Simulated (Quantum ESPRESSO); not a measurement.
# Neighbours in Ta₂Se, shell by shell

Ta₂Se in the tetragonal space group P4/nmm; a = 3.330 Å and c = 9.673 Å. The picture shows the structure after relaxing cell and atoms with LDA in Quantum ESPRESSO.

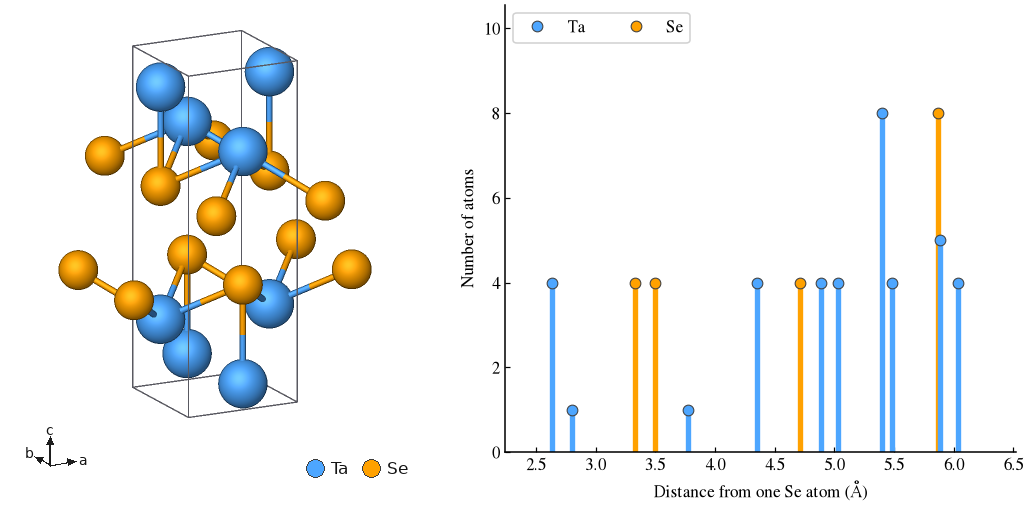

Counting outward from one Se, the atoms come in shells: 4 Ta at 2.64 Å, 1 Ta at 2.80 Å, 4 Se at 3.33 Å and 4 Se at 3.50 Å. A pair distribution function has its peaks at these distances, each broadened by the atoms' motion. The nearest other Se atoms lie 3.33 Å away, 1.26 times as far as the first shell.

| distance (Å) | element | atoms |
| --- | --- | --- |
| 2.636 | Ta | 4 |
| 2.803 | Ta | 1 |
| 3.330 | Se | 4 |
| 3.501 | Se | 4 |
| 3.776 | Ta | 1 |
| 4.352 | Ta | 4 |
| 4.709 | Se | 4 |
| 4.884 | Ta | 4 |
| 5.034 | Ta | 4 |
| 5.397 | Ta | 8 |
| 5.480 | Ta | 4 |
| 5.868 | Se | 8 |
| 5.887 | Ta | 5 |
| 6.036 | Ta | 4 |

The run (Quantum ESPRESSO's pw.x, cell relaxation, LDA, Ta2Se, 6 atoms, k-mesh 10×10×4, cutoff 1170.1 eV) took 22 min on 4 MPI ranks of Arm Neoverse V1, shared host.

[This study's Quantum ESPRESSO runs used version 7.5.]
